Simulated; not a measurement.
# TiAl: two normal modes frozen in, part 2 of 2

How does the energy of TiAl (P4/mmm, No. 123; 2 atoms in the cell) change over two coordinates at once? A grid of runs gives the map.

DFT PBEsol, scalar-relativistic, plane waves, PAW. The steps go on from the part before.

### Step 7. Point (−0.162 Å, 0.000 Å)

input.yaml

```yaml
crystal:
  lattice:
    - [2.7947420408, 0.0, 0.0]
    - [0.0, 2.7947420408, 0.0]
    - [0.0, 0.0, 4.0383734491]
  atoms:
    - { symbol: Ti, position: [0.0326741114, 0.0, 0.0] }
    - { symbol: Al, position: [0.4420340061, 0.5, 0.5] }
basis:
  ecutwfc: 520.0
kpoints:
  mp_grid: { grid: [16, 16, 12] }
hamiltonian:
  xc: pbesol
  pseudopotentials: { kind: paw, paw: { folder: soft_1 } }
scf:
  occupations: { method: gaussian, width: 0.15 }
output:
  forces: true
  stress: true
  eigenvalues: true
```

Started as:

```bash
> dft run input.yaml --threads 1 --pin off --max-ram 2048MiB --backend cpu --events-out ev --progress --plain --runs-dir out
```

What it wrote, cut to the lines that bear on the results:

```text
[...]
SCF converged after 7 iterations
Free energy (F): -2999.136171 eV
[...]
E sigma→0 (E₀):  -2999.125651 eV
Entropy (-TS):   -0.021040 eV (-10.520 meV/atom)
Fermi energy:    11.174496 eV
[...]
--- Forces (eV/Å), atoms counted from 1 ---
  atom   1  Ti    -1.13293152     0.00000000     0.00000000
  atom   2  Al     1.13289330     0.00000000     0.00000000
[...]
--- Stress (GPa, compression-positive) ---
        0.068191       0.000000       0.000000
        0.000000       1.285452       0.000000
        0.000000       0.000000       3.508607
  P = ⅓ Tr σ = 1.6207 GPa (16.207 kbar)
--- Band table (eV; the first three rows and the last of 567) ---
  k-point 0: bands = ["-45.0937", "-21.6048", "-21.1461", "-21.1448", "2.0509", "9.2442", "10.3051", "10.8417", "13.4075", "13.4933", "14.6114", "17.4725"]
[...]
```

Wall time 47 s (1 thread of Arm Neoverse N1, shared host); peak memory 0.61 GiB.

Energy on the map's scale: 146 meV.

### Step 8. The run at (−0.054 Å, 0.000 Å)

Changes to input.yaml since step 7:

```diff
@@ -6,4 +6,4 @@
   atoms:
-    - { symbol: Ti, position: [0.0326741114, 0.0, 0.0] }
-    - { symbol: Al, position: [0.4420340061, 0.5, 0.5] }
+    - { symbol: Ti, position: [0.0108913705, 0.0, 0.0] }
+    - { symbol: Al, position: [0.480678002, 0.5, 0.5] }
 basis:
```

Started as:

```bash
> dft run input.yaml --threads 1 --pin off --max-ram 2048MiB --backend cpu --events-out ev --progress --plain --runs-dir out
```

What it wrote, cut to the lines that bear on the results:

```text
[...]
SCF converged after 7 iterations
Free energy (F): -2999.266020 eV
[...]
E sigma→0 (E₀):  -2999.255849 eV
Entropy (-TS):   -0.020341 eV (-10.171 meV/atom)
Fermi energy:    11.193373 eV
[...]
--- Forces (eV/Å), atoms counted from 1 ---
  atom   1  Ti    -0.39113069     0.00000000     0.00000000
  atom   2  Al     0.39111610     0.00000000     0.00000000
[...]
--- Stress (GPa, compression-positive) ---
        0.057030       0.000000       0.000000
        0.000000       0.185170       0.000000
        0.000000       0.000000       0.338732
  P = ⅓ Tr σ = 0.1936 GPa (1.936 kbar)
--- Band table (eV; the first three rows and the last of 567) ---
  k-point 0: bands = ["-45.1026", "-21.6115", "-21.1505", "-21.1503", "2.0501", "9.2531", "10.3164", "10.8519", "13.4368", "13.4470", "14.6101", "17.5536"]
[...]
```

Wall time 46 s (1 thread of Arm Neoverse N1, shared host); peak memory 0.61 GiB.

That is 17 meV from the zero.

### Step 9. The run at (−0.108 Å, −0.047 Å)

Changes to input.yaml since step 8:

```diff
@@ -6,4 +6,4 @@
   atoms:
-    - { symbol: Ti, position: [0.0108913705, 0.0, 0.0] }
-    - { symbol: Al, position: [0.480678002, 0.5, 0.5] }
+    - { symbol: Ti, position: [0.021782741, 0.0, 0.0065602725] }
+    - { symbol: Al, position: [0.4613560041, 0.5, 0.4883616509] }
 basis:
```

Started as:

```bash
> dft run input.yaml --threads 1 --pin off --max-ram 2048MiB --backend cpu --events-out ev --progress --plain --runs-dir out
```

What it wrote, cut to the lines that bear on the results:

```text
[...]
SCF converged after 8 iterations
Free energy (F): -2999.199237 eV
[...]
E sigma→0 (E₀):  -2999.188951 eV
Entropy (-TS):   -0.020571 eV (-10.285 meV/atom)
Fermi energy:    11.185123 eV
[...]
--- Forces (eV/Å), atoms counted from 1 ---
  atom   1  Ti    -0.78339984     0.00000000    -0.47870774
  atom   2  Al     0.78339117     0.00000000     0.47869457
[...]
--- Stress (GPa, compression-positive) ---
        0.328204       0.000000       1.091581
        0.000000       0.872696       0.000000
        1.091582       0.000000       1.843482
  P = ⅓ Tr σ = 1.0148 GPa (10.148 kbar)
--- Band table (eV; the first three rows and the last of 882) ---
  k-point 0: bands = ["-45.0968", "-21.6072", "-21.1472", "-21.1467", "2.0524", "9.2335", "10.3069", "10.8695", "13.4215", "13.4613", "14.6089", "17.5150"]
[...]
```

It took 77 s on 1 thread of Arm Neoverse N1, shared host; peak memory 0.79 GiB.

Energy on the map's scale: 83 meV.

### Step 10. The run at (0.000 Å, −0.141 Å)

Changes to input.yaml since step 9:

```diff
@@ -6,4 +6,4 @@
   atoms:
-    - { symbol: Ti, position: [0.021782741, 0.0, 0.0065602725] }
-    - { symbol: Al, position: [0.4613560041, 0.5, 0.4883616509] }
+    - { symbol: Ti, position: [0.0, 0.0, 0.0196808175] }
+    - { symbol: Al, position: [0.5, 0.5, 0.4650849527] }
 basis:
@@ -21 +21,5 @@
   eigenvalues: true
+  write_density: true
+  write_potential: true
+  elf: true
+  volumetric_format: npy
```

Started as:

```bash
> dft run input.yaml --threads 1 --pin off --max-ram 2048MiB --backend cpu --events-out ev --progress --plain --runs-dir out
```

What it wrote, cut to the lines that bear on the results:

```text
[...]
SCF converged after 7 iterations
Free energy (F): -2999.130044 eV
[...]
E sigma→0 (E₀):  -2999.120171 eV
Entropy (-TS):   -0.019745 eV (-9.873 meV/atom)
Fermi energy:    11.192735 eV
[...]
--- Forces (eV/Å), atoms counted from 1 ---
  atom   1  Ti     0.00000000     0.00000000    -1.41688999
  atom   2  Al    -0.00000000     0.00000000     1.41685347
[...]
--- Stress (GPa, compression-positive) ---
        2.382741       0.000000      -0.000000
        0.000000       2.382741       0.000000
        0.000000       0.000000       2.493624
  P = ⅓ Tr σ = 2.4197 GPa (24.197 kbar)
--- Band table (eV; the first three rows and the last of 315) ---
  k-point 0: bands = ["-45.0840", "-21.5958", "-21.1388", "-21.1388", "2.0663", "9.1202", "10.2708", "11.0368", "13.4061", "13.4061", "14.5920", "17.5026"]
[...]
```

Run time: 37 s. Hardware: 1 thread of Arm Neoverse N1, shared host; peak memory 0.46 GiB.

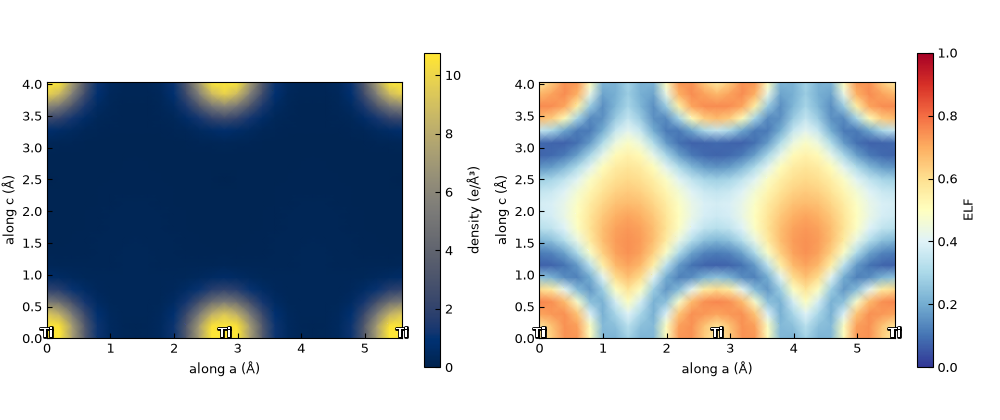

Density (left) and ELF (right) in a lattice plane of the grid's cell (edges 2.79 and 4.04 Å, at 0.000 of the third edge), which holds Ti. Only atoms in the plane are labelled; the density scale stops at 10.77 e/Å³. Both are smooth fields of the valence electrons: close to the nuclei they are not physical.

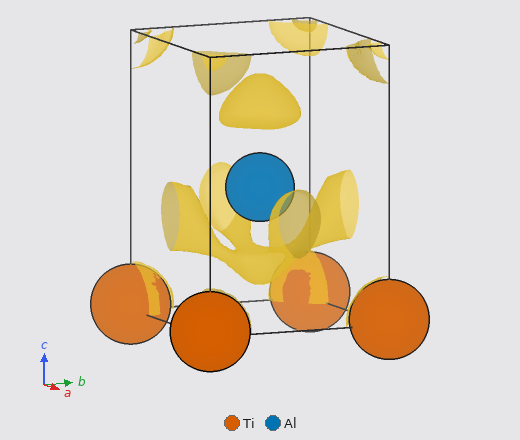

Surface of ELF = 0.69, drawn in one cell.

Outside the cores ELF peaks at 0.80 beside Al, off the lines to its neighbours, 1.2 Å from Al; 0.75 on the Al–Al line, 1.2 Å from Al.

On the map this point reads 153 meV.

### Step 11. Grid point (−0.108 Å, 0.000 Å)

Changes to input.yaml since step 10:

```diff
@@ -6,4 +6,4 @@
   atoms:
-    - { symbol: Ti, position: [0.0, 0.0, 0.0196808175] }
-    - { symbol: Al, position: [0.5, 0.5, 0.4650849527] }
+    - { symbol: Ti, position: [0.021782741, 0.0, 0.0] }
+    - { symbol: Al, position: [0.4613560041, 0.5, 0.5] }
 basis:
```

Started as:

```bash
> dft run input.yaml --threads 1 --pin off --max-ram 2048MiB --backend cpu --events-out ev --progress --plain --runs-dir out
```

What it wrote, cut to the lines that bear on the results:

```text
Warning: <dir> the record states the generating functional pbe (its physics header spells it `PBE`), which answers neither for hamiltonian.xc's functional nor for the pbesol family's — results may be inconsistent (PPs are generated against a specific XC)
[...]
Warning: RAYON_NUM_THREADS=1 ignored (pool sized by the plan → 1); use --threads N
[...]
[... 4 set-up lines as earlier in the session ...]
[...]
Crystal: 2 atoms, lattice volume = 31.542 Å³
Basis set: ecut = 520 eV, 855 PW (Γ), exchange–correlation on 48×48×64 points (8 copies of the dense FFT grid, shifted against one another)
Bands: 12, of which v1, the nominal top of the filled ones, is band 8 counted from 1 (7 counted from 0)
Symmetry: 4 space group operations
Space group: Pmm2 (ITA 25), of the structure as read, at distance tolerance 3.2e-5 Å
k-points: 567 of 3072 (time reversal used)
[...]
SCF iter   1: F=—  HF=-2999.482222 eV  |F-HF|=—  |Δ(HF+E_count)|=         —  Δρ=4.53e-2  dr2=6.25e-1  ethr=3.10e-3  ⟨swp⟩=4.9  Hψ=33861  notcnv=0
[...]
SCF iter   7: F=-2999.216791 eV  HF=-2999.216791 eV  |F-HF|=1.12e-9  |Δ(HF+E_count)|=   3.26e-8  Δρ=3.60e-6  dr2=2.52e-9  ethr=6.67e-10  ⟨swp⟩=7.5  Hψ=39556  notcnv=0
[...]
SCF converged after 7 iterations
Free energy (F): -2999.216791 eV
[...]
E sigma→0 (E₀):  -2999.206492 eV
Entropy (-TS):   -0.020599 eV (-10.299 meV/atom)
Fermi energy:    11.185792 eV
[...]
--- Forces (eV/Å), atoms counted from 1 ---
  atom   1  Ti    -0.77236778     0.00000000     0.00000000
  atom   2  Al     0.77234483     0.00000000     0.00000000
[...]
--- Stress (GPa, compression-positive) ---
        0.076787       0.000000       0.000000
        0.000000       0.601556       0.000000
        0.000000       0.000000       1.536067
  P = ⅓ Tr σ = 0.7381 GPa (7.381 kbar)
--- Band table (eV; the first three rows and the last of 567) ---
  k-point 0: bands = ["-45.0993", "-21.6090", "-21.1489", "-21.1483", "2.0505", "9.2497", "10.3119", "10.8476", "13.4256", "13.4653", "14.6104", "17.5213"]
[...]
```

It took 64 s on 1 thread of Arm Neoverse N1, shared host; peak memory 0.6 GiB.

Energy on the map's scale: 66 meV.

### Step 12. All points together

16 points were computed, 33 more follow by symmetry. Energies in meV, from the relaxed high-symmetry cell:

```tsv
amplitude of mode 6 (311 cm⁻¹), largest displacement (Å) ↓, amplitude of mode 4 (271 cm⁻¹), largest displacement (Å) →	−0.162	−0.108	−0.054	0.000	0.054	0.108	0.162
0.141	318	227	171	153	171	227	318
0.094	222	136	84	67	84	136	222
0.047	165	83	33	17	33	83	165
0.000	146	66	17	0	17	66	146
−0.047	165	83	33	17	33	83	165
−0.094	222	136	84	67	84	136	222
−0.141	318	227	171	153	171	227	318
```

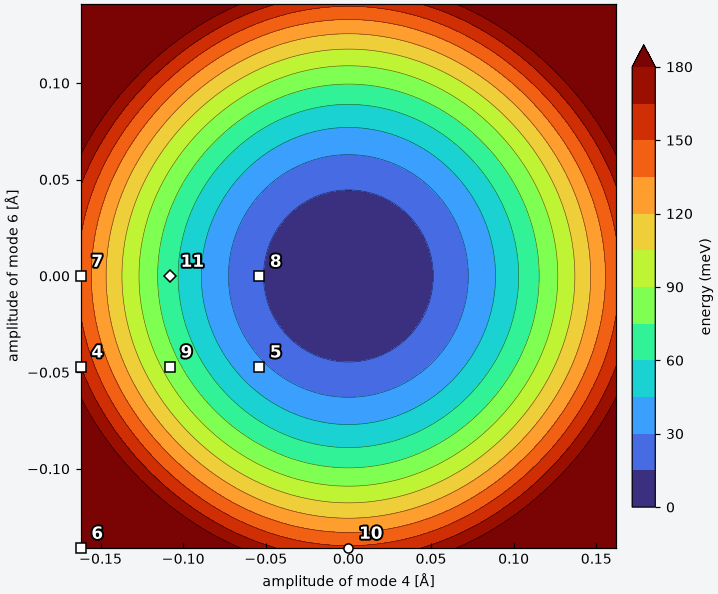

The map; numbers mark the steps of this session that print a point's run. The picture shows filled contours, one colour for all values above the top of the scale. Between grid points the surface is interpolated.

The largest force on an atom (eV/Å) at each point:

```tsv
amplitude of mode 6 (311 cm⁻¹), largest displacement (Å) ↓, amplitude of mode 4 (271 cm⁻¹), largest displacement (Å) →	−0.162	−0.108	−0.054	0.000	0.054	0.108	0.162
0.141	2.05	1.74	1.50	1.42	1.50	1.74	2.05
0.094	1.59	1.27	1.02	0.92	1.02	1.27	1.59
0.047	1.26	0.92	0.61	0.45	0.61	0.92	1.26
0.000	1.13	0.77	0.39	0.00	0.39	0.77	1.13
−0.047	1.26	0.92	0.61	0.45	0.61	0.92	1.26
−0.094	1.59	1.27	1.02	0.92	1.02	1.27	1.59
−0.141	2.05	1.74	1.50	1.42	1.50	1.74	2.05
```

### Step 13. Summary of results

This closing draws on all 2 parts.

| quantity | value |
| --- | --- |
| lowest point | (0.000 Å, 0.000 Å), 0 meV |
| highest computed point | (−0.162 Å, −0.141 Å), 318 meV above the lowest |
| modes | 6 from 0 to 311 cm⁻¹ |
| largest force on an atom (eV/Å) | 0.00 at (0.000 Å, 0.000 Å) to 2.05 at (−0.162 Å, −0.141 Å); 0.00 at the lowest point |
| time for all points | 17 min on 1 thread, shared host |

The cell is stable against its own zone-centre modes, which says nothing of other wave vectors. The lowest computed point is at (0.000 Å, 0.000 Å), which is the relaxed high-symmetry cell itself. No other kind of well shows on this grid. The highest computed point, (−0.162 Å, −0.141 Å), lies 318 meV above the lowest. Round the minimum the two coordinates are nearly uncoupled. A rigid map gives upper bounds: relaxing the other coordinates can only lower a point.
